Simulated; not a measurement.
# Counting the atoms in a cell of Li₉NS₃

Li₉NS₃ (space group Pm3̄m, No. 221), with a = 5.367 Å. Cell and atoms were relaxed with LDA.

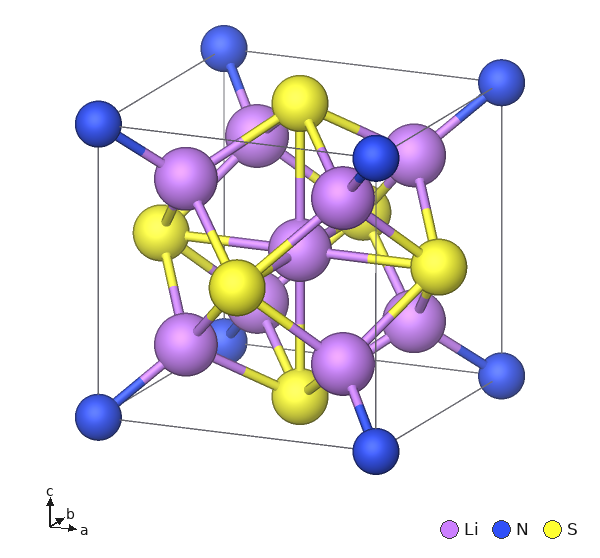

An atom on a face belongs half to this cell, one on an edge a quarter and one at a corner an eighth, since the neighbouring cells share it. That gives:

| element | place | drawn | share of each | atoms |
| --- | --- | --- | --- | --- |
| Li | inside | 9 | 1 | 9 |
| N | at a corner | 8 | 1/8 | 1 |
| S | on a face | 6 | 1/2 | 3 |

So the cell holds 9 Li, 1 N and 3 S, which is one formula unit of Li₉NS₃.

Its volume is 154.61 Å³ and the atoms in it weigh 172.65 u, so the density is 172.65 × 1.6605 / 154.61 = 1.85 g/cm³.

The structure is taken as given: this run doesn't tell whether it is the form that the compound takes at room conditions.

The run (cell relaxation, LDA, Li9S3N, 13 atoms, k-mesh 5×5×5, cutoff 420 eV) took 2.8 s on 4 threads of Intel Xeon 6975P-C (Granite Rapids), shared host.
